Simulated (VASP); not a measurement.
# Infrared lines of ZnS

Sphalerite (ZnS) in the cubic space group F4̄3m, with a = 5.302 Å. The modes were computed with LDA in VASP (14 × 14 × 14 k-points), at the computed lattice constants. Each line is drawn with a width of 6 cm⁻¹, chosen for the plot; the lines are those of transverse modes, and the longitudinal ones of polar modes lie higher.

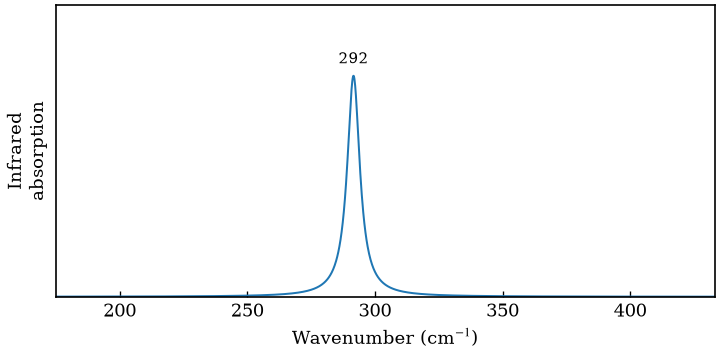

With two atoms in the primitive cell there are 3 optical modes. The two transverse ones lie at 291.6 cm⁻¹; the longitudinal one is lifted by its electric field.

Run time: 4.8 min on 4 MPI ranks of Intel Xeon 6975P-C (Granite Rapids), shared host (VASP, DFPT phonons and dielectric response, LDA, ZnS, 2 atoms, k-mesh 14×14×14, cutoff 500 eV).
